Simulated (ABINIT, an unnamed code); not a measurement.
# Ta (Im-3m): zone-centre phonons

Aim: the zone-centre modes of Ta (Im-3m).

Program: ABINIT 10.8.3. Level of theory: DFT LDA, scalar-relativistic, plane waves, PseudoDojo norm-conserving pseudopotentials. Results are calculated unless marked as measured.

## (1) Starting point

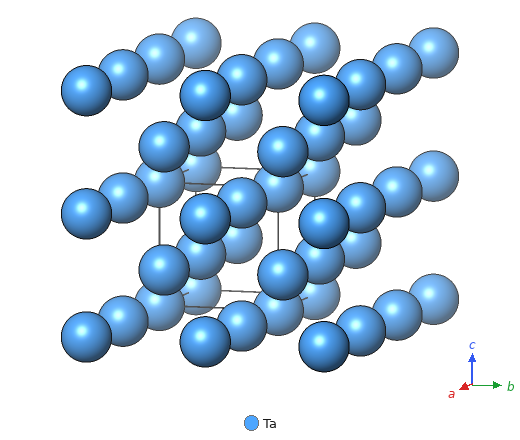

The cell as given, slightly off an axis (tantalum blue). 3×2×2 cells are drawn. This picture shows the conventional cell, with its axes. Some periodic images of atoms are drawn too.

Structure file:

```cif
data_structure
_symmetry_space_group_name_H-M 'Im-3m'
_symmetry_Int_Tables_number 229
_cell_length_a 3.2449
_cell_length_b 3.2449
_cell_length_c 3.2449
_cell_angle_alpha 90.000
_cell_angle_beta 90.000
_cell_angle_gamma 90.000
_cell_volume 34.17
loop_
_atom_site_label
_atom_site_type_symbol
_atom_site_symmetry_multiplicity
_atom_site_Wyckoff_symbol
_atom_site_fract_x
_atom_site_fract_y
_atom_site_fract_z
_atom_site_occupancy
Ta1 Ta 2 a 0.00000 0.00000 0.00000 1
```

## (2) Relaxation

Frequencies change by per cents with a per cent of volume, so the structure is first brought to rest at this level of theory.

The starting cell comes from a relaxation made beforehand in the unnamed code (LDA, PseudoDojo NC).

relax.abi

```
# relaxation
ionmov 2
optcell 2
ecutsm 0.5
dilatmx 1.08
ntime 40
tolmxf 2.0d-06
tolvrs 1.0d-14
prtwf 0
prtden 0
chksymtnons 0

# basis, mesh and filling
ecut 25.0
ngkpt 14 14 14
nshiftk 1
shiftk 0.0 0.0 0.0
istwfk *1
occopt 7
tsmear 0.01
nband 12
nstep 100
diemac 1000000.0
prtebands 0
prtgsr 0
useylm 1

# cell and atoms
acell 3*1.0 Angstrom
rprim 
    -1.62244547 1.62244547 1.62244547
    1.62244547 -1.62244547 1.62244547
    1.62244547 1.62244547 -1.62244547
ntypat 1
znucl 73
natom 1
typat 1
xred 
    0.0 0.0 0.0
pp_dirpath "./pseudo"
pseudos "Ta.upf"
```

Run with:

```sh
> OMP_NUM_THREADS=1 mpirun -n 2 abinit relax.abi > relax.log
```

Numbers of over 12 decimals in the logs are rounded to 6 here.

relax.abo, the main output file:

```text
[banners, grids, parts of the stress and lines that vanish by symmetry left out]
- input  file    -> relax.abi
- output file    -> relax.abo
- root for input  files -> relaxi
[...]
Symmetries : space group Im -3 m (#229); Bravais cI (body-center cubic)
[...]
mpw =         903          nfft =       19683          nkpt =         104
[...]
== DATASET  1 ==================================================================
[...]
cutoff_energies: {ecut:  25.0, pawecutdg:  -1.0, }
[...]
ETOT  1  -65.148051523570    -6.515E+01 1.468E-01 1.259E+01
 ETOT  2  -65.164485702628    -1.643E-02 3.965E-02 8.632E-01
 ETOT  3  -65.164712702633    -2.270E-04 4.457E-03 5.234E-04
 ETOT  4  -65.164712946278    -2.436E-07 4.079E-03 2.350E-06
 ETOT  5  -65.164712946863    -5.848E-10 9.055E-04 1.970E-09
[...]
At SCF step    8       vres2   =  2.66E-16 < tolvrs=  1.00E-14 =>converged.
[...]
sigma(1 1)= -1.86131785E-05  sigma(3 2)=  0.00000000E+00
  sigma(2 2)= -1.86131785E-05  sigma(3 1)=  0.00000000E+00
  sigma(3 3)= -1.86131785E-05  sigma(2 1)=  0.00000000E+00
[...]
convergence: {deltae: -5.400E-13, res2:  2.664E-16, residm:  3.833E-04, diffor: null, }
etotal    :  -6.51647129E+01
[...]
ETOT  1  -65.164709890601    -6.516E+01 3.362E-04 2.283E-02
[...]
At SCF step    7       vres2   =  4.70E-17 < tolvrs=  1.00E-14 =>converged.
[...]
sigma(1 1)= -5.99819844E-06  sigma(3 2)=  0.00000000E+00
  sigma(2 2)= -5.99819844E-06  sigma(3 1)=  0.00000000E+00
  sigma(3 3)= -5.99819844E-06  sigma(2 1)=  0.00000000E+00
[...]
convergence: {deltae:  1.421E-13, res2:  4.702E-17, residm:  2.248E-04, diffor: null, }
etotal    :  -6.51647153E+01
[...]
ETOT  1  -65.164714364443    -6.516E+01 1.745E-04 5.191E-03
[...]
At SCF step    6       vres2   =  5.14E-15 < tolvrs=  1.00E-14 =>converged.
[...]
sigma(1 1)=  2.65985956E-08  sigma(3 2)=  0.00000000E+00
  sigma(2 2)=  2.65985956E-08  sigma(3 1)=  0.00000000E+00
  sigma(3 3)=  2.65985955E-08  sigma(2 1)=  0.00000000E+00
[...]
convergence: {deltae:  4.121E-13, res2:  5.144E-15, residm:  6.470E-05, diffor: null, }
etotal    :  -6.51647156E+01
[...]
ETOT  1  -65.164715601790    -6.516E+01 4.389E-05 1.014E-07
[...]
ETOT  4  -65.164715601814     2.416E-13 1.946E-05 3.481E-14
 ETOT  5  -65.164715601813     6.395E-13 1.077E-05 9.667E-17
 At SCF step    5       vres2   =  9.67E-17 < tolvrs=  1.00E-14 =>converged.
[...]
sigma(1 1)= -6.54011602E-11  sigma(3 2)=  0.00000000E+00
  sigma(2 2)= -6.54011775E-11  sigma(3 1)=  0.00000000E+00
  sigma(3 3)= -6.54011637E-11  sigma(2 1)=  0.00000000E+00
[...]
convergence: {deltae:  6.395E-13, res2:  9.667E-17, residm:  1.077E-05, diffor: null, }
etotal    :  -6.51647156E+01
[...]
At Broyd/MD step   4, gradients are converged :
[...]
sigma(1 1)= -6.54011602E-11  sigma(3 2)=  0.00000000E+00
  sigma(2 2)= -6.54011775E-11  sigma(3 1)=  0.00000000E+00
  sigma(3 3)= -6.54011637E-11  sigma(2 1)=  0.00000000E+00
[...]
- sigma(1 1)= -1.92416856E-06  sigma(3 2)=  0.00000000E+00
- sigma(2 2)= -1.92416907E-06  sigma(3 1)=  0.00000000E+00
- sigma(3 3)= -1.92416867E-06  sigma(2 1)=  0.00000000E+00
[...]
fcart     -0.0000000000E+00 -0.0000000000E+00 -0.0000000000E+00
           strten     -6.5401160182E-11 -6.5401177529E-11 -6.5401163651E-11
================================================================================

[key lines of the parts left out:]
pressure_GPa:   1.9242E-06
Total energy (etotal) [Ha]= -6.51647156018133E+01
```

Wall time 2.1 min (2 MPI ranks of Intel Xeon Platinum 8488C (Sapphire Rapids), shared host).

Little changed from the start: no atom moved by 0.005 Å and no cell edge by 0.1 %.

Numbers from this step:

| Property | Result |
| --- | --- |
| volume per atom | 17.13 Å³ |
| pressure | 1.92e-6 GPa |
| gap on the k-mesh | 0 eV |

The volume changes by +0.2 % from the cell with which this run began.

## (3) Self-consistent run for the response

First-order wavefunctions inherit every error of the ground state, hence the very tight tolvrs. Occupations are smeared.

gs.abi

```
# ground state
tolvrs 1.0d-16
prtden 1
prtwf 1

# basis, mesh and filling
ecut 25.0
ngkpt 16 16 16
nshiftk 1
shiftk 0.0 0.0 0.0
istwfk *1
occopt 7
tsmear 0.01
nband 12
nstep 100
diemac 1000000.0
prtebands 0
prtgsr 0
useylm 1

# cell and atoms
acell 3*1.0 Angstrom
rprim 
    -1.623781366 1.623781366 1.623781366
    1.623781366 -1.623781366 1.623781366
    1.623781366 1.623781366 -1.623781366
ntypat 1
znucl 73
natom 1
typat 1
xred 
    0.0 0.0 0.0
pp_dirpath "./pseudo"
pseudos "Ta.upf"
```

Run with:

```sh
> OMP_NUM_THREADS=1 mpirun -n 2 abinit gs.abi > gs.log
```

gs.abo, the main output file:

```text
[banners, grids, parts of the stress and lines that vanish by symmetry left out]
- input  file    -> gs.abi
- output file    -> gs.abo
- root for input  files -> gsi
[...]
Symmetries : space group Im -3 m (#229); Bravais cI (body-center cubic)
[...]
mpw =         706          nfft =       13824          nkpt =         145
[...]
== DATASET  1 ==================================================================
[...]
cutoff_energies: {ecut:  25.0, pawecutdg:  -1.0, }
[...]
ETOT  1  -65.148535482197    -6.515E+01 1.874E-01 8.835E+00
 ETOT  2  -65.164404130146    -1.587E-02 5.728E-02 6.158E-01
 ETOT  3  -65.164635120999    -2.310E-04 2.298E-03 3.674E-04
 ETOT  4  -65.164635317937    -1.969E-07 3.756E-03 1.395E-06
 ETOT  5  -65.164635318411    -4.735E-10 6.390E-04 1.367E-09
 ETOT  6  -65.164635318411    -5.400E-13 1.025E-03 3.777E-11
 ETOT  7  -65.164635318411     1.421E-13 2.011E-04 6.287E-14
 ETOT  8  -65.164635318410     7.532E-13 2.882E-04 3.834E-17
 At SCF step    8       vres2   =  3.83E-17 < tolvrs=  1.00E-16 =>converged.
[...]
sigma(1 1)=  2.47307445E-05  sigma(3 2)=  0.00000000E+00
  sigma(2 2)=  2.47307445E-05  sigma(3 1)=  0.00000000E+00
  sigma(3 3)=  2.47307445E-05  sigma(2 1)=  0.00000000E+00
[...]
convergence: {deltae:  7.532E-13, res2:  3.834E-17, residm:  2.882E-04, diffor: null, }
etotal    :  -6.51646353E+01
[...]
sigma(1 1)=  2.47307445E-05  sigma(3 2)=  0.00000000E+00
  sigma(2 2)=  2.47307445E-05  sigma(3 1)=  0.00000000E+00
  sigma(3 3)=  2.47307445E-05  sigma(2 1)=  0.00000000E+00
[...]
- sigma(1 1)=  7.27603624E-01  sigma(3 2)=  0.00000000E+00
- sigma(2 2)=  7.27603624E-01  sigma(3 1)=  0.00000000E+00
- sigma(3 3)=  7.27603624E-01  sigma(2 1)=  0.00000000E+00
[...]
fcart     -0.0000000000E+00 -0.0000000000E+00 -0.0000000000E+00
           strten      2.4730744500E-05  2.4730744500E-05  2.4730744500E-05
================================================================================

[key lines of the parts left out:]
pressure_GPa:  -7.2760E-01
```

The job ended after 29 s (2 MPI ranks).

Read from the output:

| Item | Value |
| --- | --- |
| pressure | -0.7276 GPa |

The cell stands at -0.73 GPa: the relaxation ran with a smoothed cutoff and on another k mesh.

(Continued in part 2 of 2.)

[Host names and launcher messages were left out of these logs when they were recorded.]

[Logs are printed without paths, hosts, clocks, repeated set-up lines and the standing remarks that a program may print on its own settings, such as how far it seeks lower states.]

[Hosts, paths, dates, database ids (printed as entryN), source tags and the programs' standing remarks are cut or masked in the printed files.]
